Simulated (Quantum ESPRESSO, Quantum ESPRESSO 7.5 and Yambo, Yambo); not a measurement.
# Converging GW for PbSe (Clausthalite) in Yambo

Wanted: a converged G0W0 gap of PbSe (Clausthalite), or an estimate of the limit.

Program: Quantum ESPRESSO 7.5 and Yambo 5.3.0. Level of theory: PBE and many-body steps on it, plane waves. Results are calculated unless marked as measured.

### 1. The starting structure

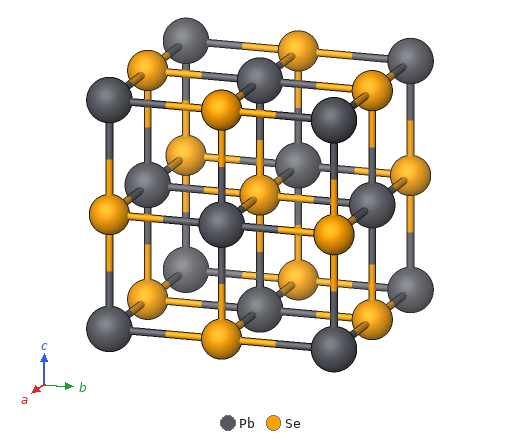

The cell as given, slightly off an axis (lead dark grey, selenium orange). This picture shows the conventional cell, with its axes. Some periodic images of atoms are drawn too.

Structure file:

```cif
data_structure
_symmetry_space_group_name_H-M 'Fm-3m'
_symmetry_Int_Tables_number 225
_cell_length_a 6.1213
_cell_length_b 6.1213
_cell_length_c 6.1213
_cell_angle_alpha 90.000
_cell_angle_beta 90.000
_cell_angle_gamma 90.000
_cell_volume 229.37
loop_
_atom_site_label
_atom_site_type_symbol
_atom_site_symmetry_multiplicity
_atom_site_Wyckoff_symbol
_atom_site_fract_x
_atom_site_fract_y
_atom_site_fract_z
_atom_site_occupancy
Pb1 Pb 4 a 0.00000 0.00000 0.00000 1
Se1 Se 4 b 0.50000 0.00000 0.00000 1
```

The cell and positions come from the Crystallography Open Database and are kept as given unless a step says otherwise. Spin-orbit coupling is left out unless a step names it.

### 2. Empty states on the mesh, 4×4×4 mesh, 383 bands

This step: Quantum ESPRESSO 7.5; DFT, PBE, plane waves, norm-conserving pseudopotentials.

The sums over transitions need many empty states on a uniform mesh; this step solves for them.

The input, pw.in:

```
&control
  calculation = 'nscf'
  prefix = 'x'
  outdir = 'o'
  pseudo_dir = 'pseudo'
/
&system
  ibrav = 0
  nat = 2
  ntyp = 2
  ecutwfc = 78.0
  nbnd = 383
  force_symmorphic = .true.
/
&electrons
  conv_thr = 1e-9
  electron_maxstep = 80
  diago_full_acc = .true.
  diago_thr_init = 5e-6
/
ATOMIC_SPECIES
  Pb 207.2 Pb.upf
  Se 78.971 Se.upf
CELL_PARAMETERS angstrom
  -0.0000000000 3.0606500000 3.0606500000
  3.0606500000 -0.0000000000 3.0606500000
  3.0606500000 3.0606500000 -0.0000000000
ATOMIC_POSITIONS crystal
  Pb 0.0000000000 0.0000000000 0.0000000000
  Se 0.5000000000 0.5000000000 0.5000000000
K_POINTS automatic
  4 4 4 0 0 0
```

Launch:

```sh
$ OMP_NUM_THREADS=1 mpirun -n 4 pw.x -nk 4 -in pw.in > pw.out
```

What it wrote:

```text
Program PWSCF v.7.5 starts

     This program is part of the open-source Quantum ESPRESSO suite
     for quantum simulation of materials; please cite
         "P. Giannozzi et al., J. Phys.:Condens. Matter 21 395502 (2009);
         "P. Giannozzi et al., J. Phys.:Condens. Matter 29 465901 (2017);
         "P. Giannozzi et al., J. Chem. Phys. 152 154105 (2020);
     in publications or presentations arising from this work. More details at

     Atomic positions and unit cell read from directory:
     o/x.save/

     Message from routine setup:
[...]
59.4865  59.7300  60.4103  60.4103  63.1718  63.9199  63.9199  64.0063
     [... 36 further rows ...]
   192.9141 192.9141 193.7723 193.7723 194.6135 194.6135 194.8289 194.8289
   195.0835 195.6265 196.1676 197.3130 199.3699 199.3699 199.9731

          k = 0.3536 0.0000 0.0000 (  4552 PWs)   bands (ev):

     [... further k-points ...]

     highest occupied, lowest unoccupied level (ev):     9.4902    9.7875

     XML data file, pseudopotentials, collected wavefunctions

=------------------------------------------------------------------------------=
   JOB DONE.
=------------------------------------------------------------------------------=
```

Run time: 50 s. Hardware: 4 MPI ranks of Arm Neoverse V1, shared host; peak memory 0.84 GiB.

This step gave:

| Quantity | Value |
| --- | --- |
| gap | 0.2974 eV |
| k of the valence top | 0, 0, -0.5 |
| k of the conduction bottom | 0, 0, -0.5 |
| least direct gap | 0.2974 eV |
| k points computed | 8 |
| lowest point of the top converged band, above the valence top | 188.8940 eV |

On this mesh the gap is 0.297 eV.

The density comes from a self-consistent run that is not shown.

### 3. Conversion and set-up

This step: Yambo 5.3.0; conversion and set-up on PBE, plane waves, norm-conserving pseudopotentials.

The states are converted to the many-body program's format and the q mesh is built.

Launch:

```sh
$ (cd o/x.save; p2y > p2y.log; mv SAVE ../..); yambo > setup.log
```

What it wrote:

```text
 Yambo, version 5.3.0

 [02] CORE Variables Setup
 =========================

  [02.01] Unit cells
  ==================

  Cell kind             :  FCC
  Atoms in the cell     :  Pb  Se
  number of Pb atoms    :  1
  number of Se atoms    :  1

  List of atomic masses
  Mass of Pb    :  207.2000
  Mass of Se    :  78.97100

  List of atomic coordinates    : [cc]
  Pb1       :  0.000000  0.000000  0.000000  order 1
  Se1       :  5.783790  5.783790  5.783790  order 2

  Alat factors          :  5.783790  5.783790  5.783790 [a.u.]
  Direct lattice volume :  386.9614 [a.u.]
[...]
==========================================

 IBZ Q-points                                      :   8
 BZ  Q-points                                      :   64

 K/Q-points units:
 rlu = crystal or reduced units; cc = cartesian coordinates; iku = interal k-units

 Q [1]          [rlu]:  0.000000  0.000000  0.000000
 Q [2]          [rlu]: -0.51579E-17 -0.51579E-17  0.25000
 Q [3]          [rlu]:  0.10316E-16  0.10316E-16 -0.50000
[...]
Q [7]          [rlu]: -0.18607E-16 -0.50000     -0.50000
 Q [8]          [rlu]:  0.250000 -0.500000 -0.250000

  [03.01] X indexes
  =================

   [03.01.01] Sigma indexes
   ========================

 [06] Game Over & Game summary
```

### 4. 61 bands, 74.8 eV

G0W0 replaces the xc potential by the self-energy, built once from these orbitals. Only a window of levels is corrected, while the sums run over the empty bands that the input names.

This step: G0W0 on PBE, plane waves, norm-conserving pseudopotentials.

The input, gw1.in:

```
HF_and_locXC
gw0
dyson
ppa
em1d
rim_cut
RandQpts= 1000000
RandGvec= 1 RL
EXXRLvcs= 78 Ry
VXCRLvcs= 312 Ry
Chimod= "HARTREE"
% BndsRnXp
 1 | 61 |
%
NGsBlkXp= 5.5 Ry
% LongDrXp
 1 | 1 | 1 |
%
% GbndRnge
 1 | 61 |
%
DysSolver= "n"
ExtendOut
PPAPntXp= 27.21138 eV
% QPkrange
 3 | 3 | 14 | 17 |
 1 | 1 | 14 | 17 |
%
```

Launch:

```sh
$ OMP_NUM_THREADS=1 mpirun -n 4 yambo -F gw1.in -J gw1 -C gw1 > gw1.log
```

What it wrote:

```text
 Yambo, version 5.3.0

 [02] CORE Variables Setup
 =========================

  [... cell, symmetries and grids as in the set-up ...]

  [02.05] Energies & Occupations
  ==============================

  [X] === General ===
  [X] Electronic Temperature                        :  0.000000  0.000000 [eV K]
  [X] Bosonic    Temperature                        :  0.000000  0.000000 [eV K]
  [X] Finite Temperature mode                       : no
  [X] El. density                                   :  0.52318E+24 [cm-3]
  [X] Fermi Level                                   :  9.490181 [eV]

  [X] === Gaps and Widths ===
  [X] Conduction Band Min                           :  0.297358 [eV]
  [X] Valence Band Max                              :  0.000000 [eV]
  [X] Filled Bands                                  :  15
  [X] Empty Bands                                   :    16   383
  [X] Direct Gap                                    :  0.297358 [eV]
  [X] Direct Gap localized at k                     :  3
  [X] Indirect Gap                                  :  0.297358 [eV]
  [X] Indirect Gap between kpts                     :  3  3
  [X] Last valence band width                       :  3.228433 [eV]
  [X] 1st conduction band width                     :  4.417936 [eV]

 [03] Transferred momenta grid and indexing
 ==========================================

 IBZ Q-points                                      :   8
 BZ  Q-points                                      :   64

 K/Q-points units:
 rlu = crystal or reduced units; cc = cartesian coordinates; iku = interal k-units

 Q [1]          [rlu]:  0.000000  0.000000  0.000000
 Q [2]          [rlu]: -0.51579E-17 -0.51579E-17  0.25000
 Q [3]          [rlu]:  0.10316E-16  0.10316E-16 -0.50000
 Q [4]          [rlu]:  0.93036E-17  0.25000      0.25000
 Q [5]          [rlu]:  0.22598E-16  0.25000      0.50000
 Q [6]          [rlu]:  0.10316E-16  0.25000     -0.25000
 Q [7]          [rlu]: -0.18607E-16 -0.50000     -0.50000
 Q [8]          [rlu]:  0.250000 -0.500000 -0.250000

 [04] Coloumb potential Random Integration (RIM)
 ===============================================

  [04.01] RIM initialization
  ==========================

  * Diagonal components only detected *

  8 x (sBL volume)        :  0.080128 [a.u.]
  sBZ random points       :  1000000
  Points outside the sBZ  :   7987327
  RL volume               :  0.641021 [a.u.]
  Integrated volume       :  0.642038 [a.u.]

  [04.02] RIM integrals
  =====================

  Gamma point sphere radius             :  0.078201 [a.u.]
  Points outside the sphere             :   799513
  [Int_sBZ(q=0) 1/q^2]*(Vol_sBZ)^(-1/3) =:  7.764325
                                 should be <:  7.795600

  Summary of Coulomb integrals for non-metallic bands |Q|[au] RIM/Bare

  Q [1] 0.100000E-4 0.995988 * Q [2] 0.235200 1.066323
  Q [4] 0.271586 1.065367 * Q [6] 0.384081 1.027419
  Q [5] 0.450374 1.020609 * Q [3] 0.470401 1.018019
  Q [7] 0.543172 1.014680 * Q [8] 0.607285 1.011727

 [05] Dipoles
 ============

  [05.01] Setup: observables and procedures
  =========================================

 [06] Dynamic Dielectric Matrix (PPA)
 ====================================

 [WR./gw1//ndb.pp]---------------------------------------------------------------
  Brillouin Zone Q/K grids (IBZ/BZ)                :    8   64    8   64
  RL vectors                                       :   5577 [WF]
  Coulomb cutoff potential                         : none
  Electronic Temperature                           :  0.000000 [K]
  Bosonic    Temperature                           :  0.000000 [K]
  PPA    diel. fun.  energies                      : Perdew, Burke & Ernzerhof(X)+Perdew, Burke & Ernzerhof(C)
  wavefunctions                                    : Perdew, Burke & Ernzerhof(X)+Perdew, Burke & Ernzerhof(C)
  Global Gauge                                     : length
  X matrix size                                    :  137
  X band range                                     :    1   61
  X e/h energy range                               : -1.000000 -1.000000 [eV]
  X Time ordering                                  : R
  X Hxc Kernel                                     : HARTREE
  X Drude frequency                                :  0.000000  0.000000
  X poles                                          :  100.0000 [o/o]
  RL vectors in the sum                            :   5577
  [r,Vnl] included                                 : yes
  Field direction                                  :  0.577350E-5  0.577350E-5  0.577350E-5
  BZ energy Double Grid                            : no
  BZ energy DbGd points                            : 0
  BZ Q point size factor                           : -1.000000
  X Optical Averaged directions                    : none

 [07] Local Exchange-Correlation + Non-Local Fock
 ================================================

 [VXC] Plane waves :   35845
 [EXS] Plane waves :   4621

 QP @ state[ 1 ] K range:  1  1
 QP @ state[ 1 ] b range:  14  17
 QP @ state[ 2 ] K range:  3  3
 QP @ state[ 2 ] b range:  14  17

 [xc] Functional : Perdew, Burke & Ernzerhof(X)+Perdew, Burke & Ernzerhof(C)
 [xc] LIBXC used to calculate xc functional
  PP Number of Atomic Species                      :  2
  NLCC RL compoments                               :   35845
  PP Number of Atomic Species                      :  2
  NLCC RL compoments                               :   35845

 [xc] E_xc :  -19.08799 [Ha]
      E_xc :  -38.17599 [Ry]

  Local XC kind (lXC) : Perdew, Burke & Ernzerhof(X)+Perdew, Burke & Ernzerhof(C)
  Non-Local XC kind (nlXC) : Hartree-Fock

  Corrections @ K [1] :  [eV]
 <14|nlXC|14> = -16.43774 -0.37849E-18 <14|lXC|14> = -12.86988  0.23602E-16
 <15|nlXC|15> = -16.43782 -0.13833E-16 <15|lXC|15> = -12.86988 -0.18074E-22
 <16|nlXC|16> = -7.696188  0.14896E-17 <16|lXC|16> = -11.27096  0.14141E-22
 <17|nlXC|17> = -7.696511  0.22392E-18 <17|lXC|17> = -11.27096 -0.50010E-22

  Corrections @ K [3] :  [eV]
 <14|nlXC|14> = -16.47740  0.62012E-17 <14|lXC|14> = -13.26468 -0.28323E-15
 <15|nlXC|15> = -15.67750 -0.85438E-17 <15|lXC|15> = -13.74334  0.14659E-15
 <16|nlXC|16> = -7.482055 -0.13689E-17 <16|lXC|16> = -9.980298 -0.14161E-15
 <17|nlXC|17> = -7.550706 -0.30061E-17 <17|lXC|17> = -10.23808 -0.11801E-15

 [08] Dyson equation: Newton solver
 ==================================

  [08.01] G0W0 (W PPA)
  ====================

  [  GW  ] Bands range     :    1   61
  [GW/PPA] G damping       :  0.100000 [eV]

  QP @ state[ 1 ] K range:  1  1
  QP @ state[ 1 ] b range:  14  17
  QP @ state[ 2 ] K range:  3  3
  QP @ state[ 2 ] b range:  14  17

   Sc/G bands                                       :    1   61
   Sc/G damping                                     :  0.100000 ev
   Sc bands terminator                              : no
   Sx RL components                                 :   4621

   QP @ state[ 1 ] K range                          :  1  1
   QP @ state[ 1 ] b range                          :  14  17
   QP @ state[ 2 ] K range                          :  3  3
   QP @ state[ 2 ] b range                          :  14  17
   GF energies kind                                 : Perdew, Burke & Ernzerhof(X)+Perdew, Burke & Ernzerhof(C)
   GF WF`s kind                                     : Perdew, Burke & Ernzerhof(X)+Perdew, Burke & Ernzerhof(C)
   Xs energies kind                                 : Perdew, Burke & Ernzerhof(X)+Perdew, Burke & Ernzerhof(C)
   Xs WF`s kind                                     : Perdew, Burke & Ernzerhof(X)+Perdew, Burke & Ernzerhof(C)

 [11] Game Over & Game summary
```

Numbers from this step:

```yaml
g0w0_gap_on_the_points_computed: 0.5980 eV
starting_gap_on_the_mesh: 0.2974 eV
k_of_the_valence_top: 0, 0, -0.5
k_of_the_conduction_bottom: 0, 0, -0.5
least_direct_g0w0_gap_on_the_computed_points: 0.5980 eV
z_at_the_valence_top: 0.7958
z_at_the_conduction_bottom: 0.8093
```

The gap on the mesh goes from 0.30 eV to 0.60 eV, a correction of +0.30 eV.

[end of part 1 of 2]

[Paths, hosts, dates, memory and timing lines, banners, echoed tables and standing remarks are left out of the program output.]

[Logs are printed without paths, hosts, clocks, repeated set-up lines and the standing remarks that a program may print on its own settings, such as how far it seeks lower states.]

[Runs of the session that timed out or met a known fault of the program may be left out.]

[Hosts, paths, dates, database ids (printed as entryN), source tags and the programs' standing remarks are cut or masked in the printed files.]
